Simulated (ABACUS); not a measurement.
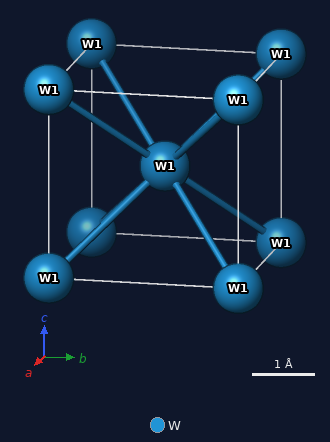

Fig. 1: The input geometry (ball-and-stick view of the cell 2 times as large as that of the calculation, set on its symmetry axes, seen slightly off an axis; atoms are numbered from 1 in the order of the input). Near neighbours in the crystal (not all of them lie inside the picture): W has 8 W at 2.74 Å.

W: geometry relaxation (part 1 of 4)

W (Im-3m, 1 atom in the cell), computed with Kohn-Sham DFT of a periodic cell, MS2, SG15 ONCV 1.2 PBE, no spin polarisation (ABACUS 3.10.1).

The structure derives from an entry of the Crystallography Open Database.

## The input
```
INPUT_PARAMETERS
suffix              W
calculation         cell-relax
basis_type          pw
pseudo_dir          ./
symmetry            1
dft_functional      MGGA_X_MS2+GGA_C_REGTPSS
ecutwfc             86
pseudo_rcut         10
nspin               1
nbands              18
ks_solver           dav
smearing_method     fd
smearing_sigma      0.00367493
scf_thr             1e-08
scf_nmax            100
mixing_type         broyden
mixing_beta         0.7
cal_force           1
cal_stress          1
mixing_tau          1
relax_nmax          60
force_thr_ev        0.02
relax_method        cg
out_stru            1
stress_thr          1
kpar                4
```

## File STRU
```
ATOMIC_SPECIES
W 183.8400 W_ONCV_PBE-1.2.upf

LATTICE_CONSTANT
5.1791760466

LATTICE_VECTORS
-0.5773502692 0.5773502692 0.5773502692
0.5773502692 -0.5773502692 0.5773502692
0.5773502692 0.5773502692 -0.5773502692

ATOMIC_POSITIONS
Cartesian

W
0.0
1
0.0000000000 0.0000000000 0.0000000000 1 1 1
```

## File KPT
```
K_POINTS
0
Gamma
8 8 8 0 0 0
```

Hardware: 4 threads of Intel Xeon (Sapphire Rapids), 16 GiB of memory available, shared host.

Launched with:
```bash
OMP_NUM_THREADS=1 mpirun -np 4 abacus > log
```

## Output
```
ABACUS v3.10.1

               Atomic-orbital Based Ab-initio Computation at UStc

 ------------------------------------------------------------------------------------

 READING GENERAL INFORMATION
                           global_out_dir = OUT.W/
                           global_in_card = INPUT
                               pseudo_dir = ./
                              orbital_dir =
                                    DSIZE = 4
                                    GSIZE = 1

 READING UNITCELL INFORMATION
                                    ntype = 1
                  lattice constant (Bohr) = 5.17918
              lattice constant (Angstrom) = 2.7407

 READING ATOM TYPE 1
                               atom label = W
                      L=0, number of zeta = 1
                      L=1, number of zeta = 1
                      L=2, number of zeta = 1
             number of atom for this type = 1

                        TOTAL ATOM NUMBER = 1
CARTESIAN COORDINATES ( UNIT =       5.179176046600 Bohr ).
    atom                   x                   y                   z     mag                  vx                  vy                  vz
tauc_W1            0.0000000000        0.0000000000        0.0000000000  0.0000        0.0000000000        0.0000000000        0.0000000000

                          Volume (Bohr^3) = 106.945
                             Volume (A^3) = 15.8476

 Lattice vectors: (Cartesian coordinate: in unit of a_0)
             -0.57735            +0.57735            +0.57735
             +0.57735            -0.57735            +0.57735
             +0.57735            +0.57735            -0.57735
 Reciprocal vectors: (Cartesian coordinate: in unit of 2 pi/a_0)
                   +0           +0.866025           +0.866025
            +0.866025                  +0           +0.866025
            +0.866025           +0.866025                  +0
 The esolver type has been set to : ksdft_pw

                PAO radial cut off (Bohr) = 10

 Read in pseudopotential file is W_ONCV_PBE-1.2.upf
                     pseudopotential type = NC
          exchange-correlation functional = PBE
                 nonlocal core correction = 0
                        valence electrons = 28
                                     lmax = 3
                           number of zeta = 0
                     number of projectors = 8
                           L of projector = 0
                           L of projector = 0
                           L of projector = 1
                           L of projector = 1
                           L of projector = 2
                           L of projector = 2
                           L of projector = 3
                           L of projector = 3
 XC functional updated to : MGGA_X_MS2+GGA_C_REGTPSS
          exchange-correlation functional = MGGA_X_MS2+GGA_C_REGTPSS
     initial pseudo atomic orbital number = 0

 SETUP THE ELECTRONS NUMBER
             electron number of element W = 28
       total electron number of element W = 28
            AUTOSET number of electrons:  = 28
                           occupied bands = 14
                                   NBANDS = 18
                                   NLOCAL = 9

%%%%%%%%%%%%%%%%%%%%%%%%%%%%%%%%%%%%%%%%%%%%%%%%%%%%%%%%%%%%%%%%%%%%%%%%%%%%%%%%%%%%%%%%%%%%%%%%%%%%%%%%%%
 Warning: the number of valence electrons in pseudopotential > 6 for W: [Xe] 4f14 5d4 6s2
 Pseudopotentials with additional electrons can yield (more) accurate outcomes, but may be less efficient.
 If you're confident that your chosen pseudopotential is appropriate, you can safely ignore this warning.
%%%%%%%%%%%%%%%%%%%%%%%%%%%%%%%%%%%%%%%%%%%%%%%%%%%%%%%%%%%%%%%%%%%%%%%%%%%%%%%%%%%%%%%%%%%%%%%%%%%%%%%%%%

 SETUP THE PLANE WAVE BASIS
 energy cutoff for charge/potential (unit:Ry) = 344
            fft grid for charge/potential = [ 32, 32, 32 ]
                        fft grid division = [ 1, 1, 1 ]
        big fft grid for charge/potential = [ 32, 32, 32 ]
                                     nbxx = 32768
                                     nrxx = 32768

 SETUP PLANE WAVES FOR CHARGE/POTENTIAL
                    number of plane waves = 11489
                         number of sticks = 693

 PARALLEL PW FOR CHARGE/POTENTIAL
     PROC   COLUMNS(POT)             PW
        1            693          11489
 --------------- sum -------------------
        1            693          11489
                            number of |g| = 145
                                  max |g| = 232.5
                                  min |g| = 0

----------- Double Check Mixing Parameters Begin ------------
mixing_type: broyden
mixing_beta: 0.7
mixing_gg0: 1
mixing_gg0_min: 0.1
mixing_ndim: 8
----------- Double Check Mixing Parameters End ------------

 LATTICE VECTORS: (CARTESIAN COORDINATE: IN UNIT OF A0)
             -0.57735            +0.57735            +0.57735
             +0.57735            -0.57735            +0.57735
             +0.57735            +0.57735            -0.57735
                       right hand lattice = 1
                                   NORM_A = 1
                                   NORM_B = 1
                                   NORM_C = 1
                           ALPHA (DEGREE) = 109.471
                           BETA  (DEGREE) = 109.471
                           GAMMA (DEGREE) = 109.471

 The lattice vectors have been changed (STRU_SIMPLE.cif)

(for optimal symmetric configuration:)
                             BRAVAIS TYPE = 2
                     BRAVAIS LATTICE NAME = 02. Cubic I (body-centered)
                                    ibrav = 2
                                    IBRAV = 2
                                  BRAVAIS = BODY CENTERED CUBIC
                       LATTICE CONSTANT A = 1.1547
Original cell was already a primitive cell.
                        ROTATION MATRICES = 48
              PURE POINT GROUP OPERATIONS = 48
                   SPACE GROUP OPERATIONS = 48
                              POINT GROUP = O_h
               POINT GROUP IN SPACE GROUP = O_h

 SETUP K-POINTS
                                    nspin = 1
                   Input type of k points = Monkhorst-Pack(Gamma)
                                   nkstot = 512
                       right hand lattice = 1
(for reciprocal lattice: )
                             BRAVAIS TYPE = 3
                     BRAVAIS LATTICE NAME = 03. Cubic F (face-centered)
                                    ibrav = 3
                       right hand lattice = 1
(for k-lattice: )
                             BRAVAIS TYPE = 3
                     BRAVAIS LATTICE NAME = 03. Cubic F (face-centered)
                                    ibrav = 3
                       right hand lattice = 1
                        ROTATION MATRICES = 48
                               nkstot_ibz = 29
K-POINTS REDUCTION ACCORDING TO SYMMETRY
     IBZ    DIRECT_X    DIRECT_Y    DIRECT_Z  WEIGHT  ibz2bz
       1  0.00000000  0.00000000  0.00000000  0.0020       0
       2 -0.12500000  0.12500000  0.00000000  0.0234       1
       3 -0.25000000  0.25000000  0.00000000  0.0234       2
       4 -0.37500000  0.37500000  0.00000000  0.0234       3
       5  0.50000000  0.50000000  0.00000000  0.0117       4
       6 -0.25000000  0.12500000  0.12500000  0.0469       9
       7 -0.12500000  0.37500000 -0.25000000  0.0938      10
       8  0.50000000  0.37500000  0.12500000  0.0938      11
       9  0.50000000  0.25000000  0.25000000  0.0469      18
      10  0.37500000  0.37500000  0.25000000  0.0469      19
      11 -0.12500000  0.37500000 -0.12500000  0.0156      73
      12  0.50000000  0.25000000  0.12500000  0.0469      74
      13  0.37500000  0.37500000  0.12500000  0.0234      75
      14 -0.12500000  0.12500000  0.12500000  0.0117      79
      15  0.37500000  0.25000000  0.25000000  0.0469      82
      16 -0.25000000  0.12500000  0.25000000  0.0469      86
      17 -0.37500000  0.37500000  0.12500000  0.0469      93
      18 -0.37500000  0.25000000  0.25000000  0.0469      94
      19  0.50000000  0.50000000  0.12500000  0.0234     100
      20  0.50000000  0.37500000  0.25000000  0.0938     101
      21  0.37500000  0.37500000  0.37500000  0.0156     109
      22  0.25000000  0.25000000  0.25000000  0.0039     146
      23  0.25000000  0.25000000 -0.25000000  0.0117     150
      24 -0.37500000  0.37500000  0.25000000  0.0469     157
      25  0.50000000  0.50000000  0.25000000  0.0234     164
      26  0.50000000  0.37500000  0.37500000  0.0469     165
      27 -0.37500000  0.37500000  0.37500000  0.0117     221
      28  0.50000000  0.50000000  0.37500000  0.0234     228
      29  0.50000000  0.50000000  0.50000000  0.0020     292

                               nkstot now = 29
[... K-POINTS DIRECT COORDINATES: 29 rows ...]

           k-point number in this process = 8
       minimum distributed K point number = 7
[... stars of the k points ...]

[... K-POINTS CARTESIAN COORDINATES: 8 rows ...]

[... K-POINTS DIRECT COORDINATES: 8 rows ...]

 SETUP PLANE WAVES FOR WAVE FUNCTIONS
     energy cutoff for wavefunc (unit:Ry) = 86
              fft grid for wave functions = [ 32, 32, 32 ]
                    number of plane waves = 2123
                         number of sticks = 221

 PARALLEL PW FOR WAVE FUNCTIONS
     PROC   COLUMNS(POT)             PW
        1            221           2123
 --------------- sum -------------------
        1            221           2123

 SETUP NONLOCAL PSEUDOPOTENTIALS IN PLANE WAVE BASIS
 W non-local projectors:
 projector 1 L=0
 projector 2 L=0
 projector 3 L=1
 projector 4 L=1
 projector 5 L=2
 projector 6 L=2
 projector 7 L=3
 projector 8 L=3
      TOTAL NUMBER OF NONLOCAL PROJECTORS = 32

 Init Non-Local PseudoPotential table :
 Init Non-Local-Pseudopotential done.

                                     npwx = 1453

 -------------------------------------------
 STEP OF RELAXATION : 1
 -------------------------------------------
                                 init_chg = atomic

 PW ALGORITHM --------------- ION=   1  ELEC=   1--------------------------------
 Notice: Threshold on eigenvalues was too large.
 hsover_error=0.28 > DRHO=0.139884
 Origin diag ethr = 0.01
 New diag ethr = 0.000499587

 Density error is 0.138750908982
                          Error Threshold = 0.00049958688335
----------------------------------------------------------
     Energy           Rydberg                 eV
----------------------------------------------------------
 E_KohnSham     -540.0772879800      -7348.1284769151
 E_Harris       -545.0617260322      -7415.9452357533
 E_Fermi        2.7517243159         37.4391300217
----------------------------------------------------------

 PW ALGORITHM --------------- ION=   1  ELEC=   2--------------------------------

 Density error is 0.0356833810179
                          Error Threshold = 0.000495538960648
----------------------------------------------------------
     Energy           Rydberg                 eV
----------------------------------------------------------
 E_KohnSham     -540.3336810333      -7351.6168833671
 E_Harris       -537.5682660327      -7313.9914820249
 E_Fermi        2.7024481218         36.7686930052
----------------------------------------------------------

 PW ALGORITHM --------------- ION=   1  ELEC=   3--------------------------------

 Density error is 0.00231011940181
                          Error Threshold = 0.000127440646492
----------------------------------------------------------
     Energy           Rydberg                 eV
----------------------------------------------------------
 E_KohnSham     -540.3737117965      -7352.1615298423
 E_Harris       -539.9207345409      -7345.9984581017
 E_Fermi        2.7142391818         36.9291186067
----------------------------------------------------------

 PW ALGORITHM --------------- ION=   1  ELEC=   4--------------------------------

 Density error is 0.000296091091677
                          Error Threshold = 8.25042643503e-06
----------------------------------------------------------
     Energy           Rydberg                 eV
----------------------------------------------------------
 E_KohnSham     -540.3715639354      -7352.1323066932
 E_Harris       -540.6189192182      -7355.4977479699
 E_Fermi        2.7162588096         36.9565970530
----------------------------------------------------------

 PW ALGORITHM --------------- ION=   1  ELEC=   5--------------------------------

 Density error is 2.46792195077e-06
                          Error Threshold = 1.05746818456e-06
----------------------------------------------------------
     Energy           Rydberg                 eV
----------------------------------------------------------
 E_KohnSham     -540.3718575130      -7352.1363010206
 E_Harris       -540.3505251937      -7351.8460599267
 E_Fermi        2.7145660474         36.9335658420
----------------------------------------------------------

 PW ALGORITHM --------------- ION=   1  ELEC=   6--------------------------------

 Density error is 2.10777834035e-07
                          Error Threshold = 8.81400696703e-09
----------------------------------------------------------
     Energy           Rydberg                 eV
----------------------------------------------------------
 E_KohnSham     -540.3719813651      -7352.1379861153
 E_Harris       -540.3691725810      -7352.0997706467
 E_Fermi        2.7147236961         36.9357107625
----------------------------------------------------------

 PW ALGORITHM --------------- ION=   1  ELEC=   7--------------------------------

 Density error is 1.25673829648e-09
                          Error Threshold = 7.52777978697e-10
----------------------------------------------------------
     Energy           Rydberg                 eV
----------------------------------------------------------
 E_KohnSham     -540.3719662607      -7352.1377806088
 E_KS(sigma->0) -540.3719556508      -7352.1376362541
 E_Harris       -540.3724622539      -7352.1445289425
 E_band         18.6201246114        253.3397921849
 E_one_elec     -118.4769201046      -1611.9611949134
 E_Hartree      94.1265909086        1280.6579696719
 E_xc           -38.9364243195       -529.7572304914
 E_Ewald        -477.0851915254      -6491.0770361665
 E_entropy(-TS) -0.0000212197        -0.0002887094
 E_descf        0.0000000000         0.0000000000
 E_exx          0.0000000000         0.0000000000
 E_Fermi        2.7147144973         36.9355856066
----------------------------------------------------------

 charge density convergence is achieved
 final etot is -7352.1377806 eV
 EFERMI = 36.935585607 eV

 STATE ENERGY(eV) AND OCCUPATIONS    NSPIN == 1
[... levels at 8 further k points ...]

------------------------------------------------------------------------------------------
 TOTAL-FORCE (eV/Angstrom)
------------------------------------------------------------------------------------------
                        W1         0.0000000000         0.0000000000         0.0000000000
------------------------------------------------------------------------------------------

----------------------------------------------------------------
 TOTAL-STRESS (KBAR)
----------------------------------------------------------------
      1075.9864016694         0.0000000000         0.0000000000
         0.0000000000      1075.9864016694        -0.0000000000
        -0.0000000000        -0.0000000000      1075.9864016694
----------------------------------------------------------------
 TOTAL-PRESSURE: 1075.986402 KBAR

 Largest gradient in force is 0.000000 eV/A.
 Threshold is 0.020000 eV/A.

 Largest gradient in stress is 1075.986402 kbar.
 Threshold is 1.000000 kbar.

 Relaxation is not converged yet!
CARTESIAN COORDINATES ( UNIT =       5.179176046600 Bohr ).
    atom                   x                   y                   z     mag                  vx                  vy                  vz
tauc_W1            0.0000000000        0.0000000000        0.0000000000  0.0000        0.0000000000        0.0000000000        0.0000000000

                          Volume (Bohr^3) = 384.644361
                             Volume (A^3) = 56.998346
```
